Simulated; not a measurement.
# Second-order optical response of CuI (Marshite)

Aim: the second-order susceptibility of CuI (Marshite), which has no centre of inversion. The cell comes from an older database entry, whose edges can differ from later determinations, mostly by under a per cent.

Program: an electronic-structure code. Level of theory: DFT, PBE, plane-wave PAW, default files, scalar-relativistic, independent-particle optical response without local fields. Results are calculated unless marked as measured.

The database entry behind the starting cell differs from later determinations by our own check (about 0.15 % long (mineral sample)), so it need not match the best structure at ambient conditions.

**1. The structure**

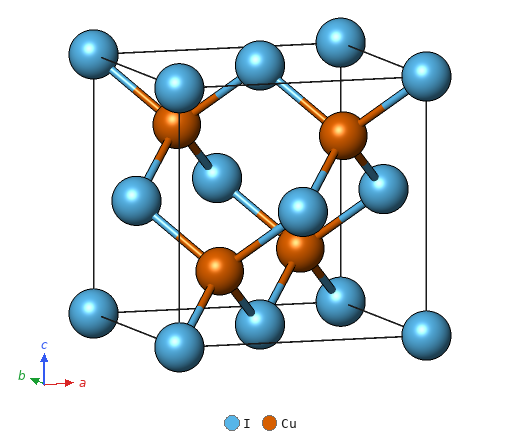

Start, viewed slightly off an axis; iodine blue, copper orange. This picture shows the conventional cell, with its axes. Bonds to atoms that aren't drawn are left out. Some periodic images of atoms are drawn too.

**2. Ground state and bands**

The self-consistent density comes first; it also tells whether there is a gap, which decides the occupations and the need for a Drude term.

This step: DFT, PBE, plane-wave PAW, default files, scalar-relativistic, ground state.

Input file input.yaml:

```yaml
crystal:
  lattice:
    - [0.0, 3.0315, 3.0315]
    - [3.0315, 0.0, 3.0315]
    - [3.0315, 3.0315, 0.0]
  atoms:
    - { symbol: I, position: [0.0, 0.0, 0.0] }
    - { symbol: Cu, position: [0.75, 0.75, 0.75] }
kpoints:
  mp_grid: { grid: [6, 6, 6] }
  band_path:
    path:
      - [[0.0, 0.0, 0.0], [0.5, 0.0, 0.5], [0.5, 0.25, 0.75], [0.375, 0.375, 0.75], [0.0, 0.0, 0.0], [0.5, 0.5, 0.5], [0.625, 0.25, 0.625], [0.5, 0.25, 0.75], [0.5, 0.5, 0.5], [0.375, 0.375, 0.75]]
      - [[0.625, 0.25, 0.625], [0.5, 0.0, 0.5]]
    npoints: 6
scf:
  occupations: { method: fermi_dirac, width: 0.05 }
  n_extra_bands: 6
hamiltonian:
  xc: pbe
  pseudopotentials: { kind: paw }
output:
  forces: true
  stress: true
  populations: true
  write_bands: true
  write_density: true
  write_potential: true
  elf: true
  volumetric_format: npy
```

Launch:

```sh
$ dft run input.yaml --threads 4 --pin off --max-ram 8192MiB --backend cpu --events-out ev --progress --plain --runs-dir out
```

Numbers of over 12 decimals in the logs are rounded to 6 here.

The program printed:

```text
[...]
Crystal: 2 atoms, lattice volume = 55.719 Å³
Basis set: ecut = 420 eV, 1067 PW (Γ), exchange–correlation on 60×60×60 points (8 copies of the dense FFT grid, shifted against one another)
Bands: 24, of which v1, the nominal top of the filled ones, is band 18 counted from 1 (17 counted from 0)
[...]
Space group: F-43m (ITA 216), of the structure as read, at distance tolerance 3.8e-5 Å
k-points: 16 of 216 (time reversal used)
[...]
preconditioner: auto → none  [insulator: Δε(μ)=1.133 eV  Ē_g=10.437 eV  σ=0.050 eV  W_gap=1.00  n_scr=14 (ndim 8)  ℏωp=21.1 eV  f_vac=0.179  D(μ)=0.00/eV (n_scr^D=0)  ε∞_Penn≈5.1]
[...]
SCF 1 converged in 6 iterations: F = -14138.363596 eV  dr2 = 6.46e-9
[...]
SCF converged after 6 iterations
Free energy (F): -14138.363596 eV
[...]
Fermi energy:    8.748150 eV
[...]
```

Elapsed: 0.6 s, on 4 threads of AMD EPYC 9R45, shared host; peak memory 0.4 GiB.

Numbers from this step:

| Property | Result |
| --- | --- |
| free energy | -14138.3636 eV |
| Fermi energy | 8.748 eV |
| gap by band count | 1.121 eV |
| electrons | 36 |
| symmetry operations | 24 |
| pressure | 0.3333 GPa |
| volume | 55.72 Å³ |
| gap on the path | 1.121 eV |
| least direct gap on the path | 1.121 eV |

There is a gap, 1.12 eV on the path. The cell is left with a pressure of 0.3 GPa, as it stands unrelaxed at this level.

**3. Spectrum**

With the density converged, the vertical transitions are summed over the zone.

This step: DFT, PBE, plane-wave PAW, default files, scalar-relativistic, independent-particle optical response without local fields.

input.yaml, the sections that differ from step 2:

```yaml
kpoints:
  mp_grid: { grid: [6, 6, 6] }
scf:
  occupations: { method: fixed }
output:
  optics:
    e_range: [0, 22]
    de: 0.05
    sigma: 0.2
    nscf_kmesh: { grid: [10, 10, 10] }
    bands: { spectra_wanted_up_to: 22 }
# crystal, hamiltonian: as in step 2
```

The program printed:

```text
[...]
Crystal: 2 atoms, lattice volume = 55.719 Å³
Basis set: ecut = 420 eV, 1067 PW (Γ)
Bands: 22, of which v1, the nominal top of the filled ones, is band 18 counted from 1 (17 counted from 0)
Symmetry: 24 space group operations
[...]
k-points: 16 of 216 (time reversal used)
[...]
SCF iter   1: F=—  HF=-14138.363670 eV  |F-HF|=—  |Δ(HF+E_count)|=         —  Δρ=1.30e-3  dr2=7.13e-4  ethr=1.77e-3  ⟨swp⟩=5.1  Hψ=1430  notcnv=0  defer=28
[...]
SCF iter  10: F=-14138.363597 eV  HF=-14138.363597 eV  |F-HF|=1.82e-12  |Δ(HF+E_count)|=  1.82e-12  Δρ=2.79e-8  dr2=2.82e-13  ethr=1.00e-12  ⟨swp⟩=6.3  Hψ=1218  notcnv=0
SCF 1 converged in 10 iterations: F = -14138.363597 eV  dr2 = 2.82e-13
[...]
NSCF: frozen V_eff on 47 k-points
[...]
output.optics: what the bands over the 50 summed would add to eps1, eps2 and the energy-loss function is held between a lower and an upper bound (8 Lanczos steps). eps1, eps2 and their loss function (loss_summed_bands) are given on every row as the summed bands alone make them. Along an axis, on a row where the two bounds hold the loss function to about 1 % of the greater of itself and 0.5 % of |1/eps|, its cell (loss_completed) is given, with the completed eps1 and eps2 that it is formed of (a cell that is left empty reads nan in the table and null in the record). The two bounds hold it so along every axis on all 441 rows up to 22.000 eV. [rest of the remark cut]
SCF converged after 10 iterations
Free energy (F): -14138.363597 eV
[...]
Internal energy: -14138.363597 eV  (E = F + TS)
E sigma→0 (E₀):  -14138.363597 eV
Fermi energy:    8.157442 eV
[...]
--- Band table (eV; the first three rows and the last of 16) ---
  k-point 0: bands = [... 14 lower, 6.3085, 8.1574, 8.1574, 8.1574, 9.2782, 13.0325, 13.0325, 13.0325]
  k-point 1: bands = [... 14 lower, 6.2996, 7.2909, 7.9641, 7.9641, 10.2071, 13.0299, 13.3802, 13.3802]
  k-point 2: bands = [... 14 lower, 6.3106, 6.6040, 7.6175, 7.6175, 10.3875, 13.6406, 13.6406, 14.5709]
  k-point 15: bands = [... 14 lower, 6.2660, 6.3912, 6.5815, 6.8618, 12.0144, 12.0595, 15.2502, 15.3167]
```

Wall time 6 s (4 threads); peak memory 0.9 GiB; 22 s of CPU time.

This step gave:

```
electronic dielectric constant ε∞, mean over x, y and z (by symmetry where fewer were run)                                                          : 6.802
absorption onset, first axis (α over 10⁴ cm⁻¹, or the direct gap if that lies higher)                                                               : 1.204 eV
main peak of Im epsilon, first axis                                                                                                                 : 6.888 eV
photocurrent from vertical transitions in a film 500 nm thick on a perfect mirror (two passes), AM1.5G, no front reflection, all carriers collected : 39.23 mA/cm²
least direct gap on the mesh                                                                                                                        : 1.121 eV
bands summed                                                                                                                                        : 50
spectra valid up to                                                                                                                                 : 31.80 eV
program's estimate of the k-sum error in Im epsilon                                                                                                 : 0.05 %
electrons in the f-sum                                                                                                                              : 19.96
```

The Im ε, any direction has structure finer than the step of the table below, so its rows give means over 1 eV, whole bins alone (the curve runs from 0 to 22 eV). Peaks (eV: height): 4.3: 9.68, 6.0: 9.72, 6.9: 11.9.

Table of Im ε, any direction by photon energy; means over each step:

```csv
photon energy (eV),"Im ε, any direction"
1,0.270
2,1.25
3,3.53
4,5.61
5,5.54
6,8.03
7,9.07
8,3.73
9,4.01
10,2.46
11,1.31
12,1.17
13,1.02
14,0.872
15,0.795
16,0.645
17,0.623
18,0.520
19,0.431
20,0.350
21,0.287
```

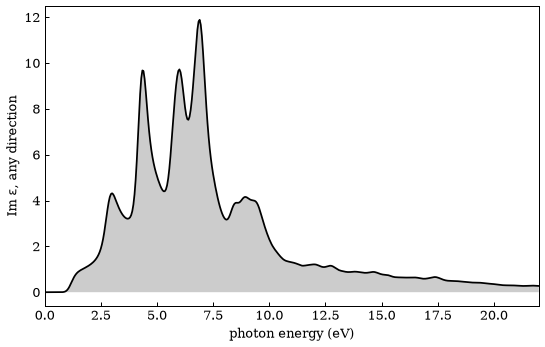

Im ε, any direction against photon energy.

**4. Second-order susceptibility**

Perturbation theory gives the static χ(2) as a third derivative of the energy, with local fields and without empty bands; it vanishes with a centre of inversion.

This step: DFT, PBE, plane-wave PAW, default files, scalar-relativistic, static second-order response by perturbation theory.

input.yaml, the sections that differ from step 3:

```yaml
dielectric:
  raman: true
# crystal, kpoints, scf, hamiltonian: as in step 3
# output: removed
```

The program printed:

```text
[...]
Crystal: 2 atoms, lattice volume = 55.719 Å³
Basis set: ecut = 420 eV, 1067 PW (Γ), exchange–correlation on 60×60×60 points (8 copies of the dense FFT grid, shifted against one another)
Bands: 22, of which v1, the nominal top of the filled ones, is band 18 counted from 1 (17 counted from 0)
[...]
k-points: 46 of 216 (irreducible under 4 space group operations, time reversal used)
[...]
SCF 1 converged in 8 iterations: F = -14138.363596 eV  dr2 = 8.92e-11
[...]
DFPT response loops at Γ: preconditioner auto → none (the input reference at scf.mixing.eps_inf says where Resta's filter doesn't serve); β = 0.50; Broyden in place of MSR1
[...]
Bands: 19, of which v1, the nominal top of the filled ones, is band 18 counted from 1 (17 counted from 0)
k-points: 60
[...]
SCF 1 converged in 6 iterations: F = -14138.365186 eV  dr2 = 6.70e-11
[...]
SCF converged after 8 iterations
Free energy (F): -14138.363596 eV
[...]
Fermi energy:    8.157436 eV
[...]
ε∞ (high-frequency dielectric tensor):
[...]
solved inside a basis spanned on kpoints, on 8×8×8 k-points transformed towards the longest dipole: ε∞ is read to err by 1.8e-2, Z* by 2.0e-2 e (field_mesh: kpoints solves on kpoints); Z* is corrected for what the basis lacks
[...]
```

It took 32 s on 4 threads; peak memory 0.99 GiB; 2 min of CPU time.

This step gave:

- largest chi(2) component at low energy: 0.4802 pm/V

Static second-order susceptibility; symmetry ties some of these components together. Chi2, by row:

```csv
component,χ(2) (pm/V),d (pm/V)
xyz,-0.48,-0.24
```

**5. Outcome**

* gap on the path: 1.12 eV
* least direct gap on the path: 1.12 eV
* electronic dielectric constant ε∞, mean over x, y and z (by symmetry where fewer were run) (independent particles): 6.80
* absorption onset, first axis (α over 10⁴ cm⁻¹, or the direct gap if that lies higher): 1.20 eV
* main peak of Im epsilon, first axis: 6.89 eV
* photocurrent from vertical transitions in a film 500 nm thick on a perfect mirror (two passes), AM1.5G, no front reflection, all carriers collected: 39.2 mA/cm²
* largest chi(2) component at low energy (second-order susceptibility): 0.480 pm/V

The largest component at low energy is 0.480 pm/V. In the base spectrum excitons and phonon-assisted transitions are missing, and so are local fields; PBE gaps are as a rule too small, which pulls the onset down and ε∞ up. In the base run ε includes the program's bounded estimate of what the bands above those summed add. Spin-orbit coupling is left out although heavy atoms are present.

[Logs are printed without paths, hosts, clocks, repeated set-up lines and the standing remarks that a program may print on its own settings, such as how far it seeks lower states.]

[Hosts, paths, dates, database ids (printed as entryN), source tags and the programs' standing remarks are cut or masked in the printed files.]
